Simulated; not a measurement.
**H2F (doublet): inputs that go wrong at distance H1–H2 along a hydrogen transfer = 0.745 Å**

2 inputs are run for H2F (doublet) as typed; the log has to tell whether the result can be used and what must change.

Computed with an electronic-structure code, Gaussian basis. Level: the settings change from run to run.

### Step 1. The system

The geometry derives from fragments relaxed apart (PBE0/def2-TZVP) and kept rigid, so it is no stationary point. A hydrogen atom is moved between rigid fragments.

3 atoms, charge 0, spin multiplicity 2.

Atoms are counted from 1 here; the program's logs count them from 0.

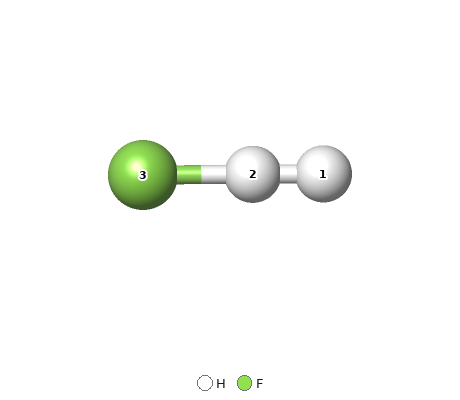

The structure; hydrogen white, fluorine green; atoms are numbered from 1 in the order of the file.

### Step 2. Input 1

Contents of in.yaml:

```yaml
crystal:
  periodic: [false, false, false]
  atoms:
    - {symbol: H, position_ang: [0.000000, 0.000000, -0.882000]}
    - {symbol: H, position_ang: [0.000000, 0.000000, -0.137000]}
    - {symbol: F, position_ang: [0.000000, 0.000000, 1.019000]}
basis:
  gaussian: {orbitals: def2-mTZVP}
magnetization: {spin_polarized: false, initial_magnetization: 1}
correlation: {active_space: {ras: {orbitals: [5, 1, 19], electrons: 8, max_holes: 2, max_particles: 2}, fixed_orbitals: true}}
scf: {lower_state_search: light}
output: {forces: true}
```

Launch:

```sh
$ dft run in.yaml --threads 1 --pin off --events-out ev --progress --plain --max-ram 2393MiB
```

Output:

```text
Functional definition: HF
  name "HF"
  cite "Fock, Z. Phys. 61, 126 (1930) doi:10.1007/BF01340294"
  parent pbe
  exchange = exact_x
  correlation = 0
220 factors; integrals over basis functions are off by at most 1.3e-3 eV
mean field evaluation 1: about -2732.7750 eV, gradient 2.1e1 eV
mean field evaluation 2: about -2732.7757 eV, gradient 2.1e1 eV
mean field evaluation 4: about -2734.1762 eV, gradient 2.7e0 eV
mean field evaluation 8: about -2734.2816 eV, gradient 6.9e-1 eV
mean field evaluation 16: about -2732.8704 eV, gradient 6.7e-1 eV
mean field evaluation 32: about -2732.8724 eV, gradient 3.6e-3 eV
mean field -2734.29203939 eV, -100.4833790778 hartree, gradient 6.5e-6 eV, S^2 0.750000; 3 other end points of the search recorded, 0 dependent functions left out
reference -2734.29203939 eV, -100.4833790778 hartree; 6, 5 occupied and 19, 20 virtual orbitals, 220 factors
Error: 8 electrons in 25 orbitals form no window around the highest filled level of the reference
```

Run time: 0.12 s. Hardware: 1 thread of Arm Neoverse V2, shared host.

**Diagnosis.** The run stopped with an error. The electron count of the restricted space is wrong. Cure: count the correlated electrons again.

### Step 3. Input 2

Contents of in.yaml:

```yaml
crystal:
  periodic: [false, false, false]
  atoms:
    - {symbol: H, position_ang: [0.000000, 0.000000, -0.882000]}
    - {symbol: H, position_ang: [0.000000, 0.000000, -0.137000]}
    - {symbol: F, position_ang: [0.000000, 0.000000, 1.019000]}
basis:
  gaussian: {orbitals: "6-31G*"}
magnetization: {spin_polarized: false, initial_magnetization: 1}
correlation: {method: ccsd_t, frozen_orbitals: {H: 9}}
output: {forces: true}
```

Launched as before.

Output:

```text
Functional definition: HF
  name "HF"
  cite "Fock, Z. Phys. 61, 126 (1930) doi:10.1007/BF01340294"
  parent pbe
  exchange = exact_x
  correlation = 0
Error: "frozen_orbitals" has no count for F
```

Run time: 0.03 s. Hardware: 1 thread of Arm Neoverse V2, shared host.

Diagnosis: The run was refused. The frozen-orbital counts are incomplete or too large. To mend it, leave frozen_orbitals out, or give each element a count that its core has.

### Step 4. Summary

| input | level | ended | cause | time |
| --- | --- | --- | --- | --- |
| 1 | CISD/def2-mTZVP | stopped by an error | the electron count of the restricted space is wrong | 0.12 s |
| 2 | CCSD(T) on ROHF/6-31G* | refused | the frozen-orbital counts are incomplete or too large | 0.03 s |

1 stopped by an error, 1 refused.
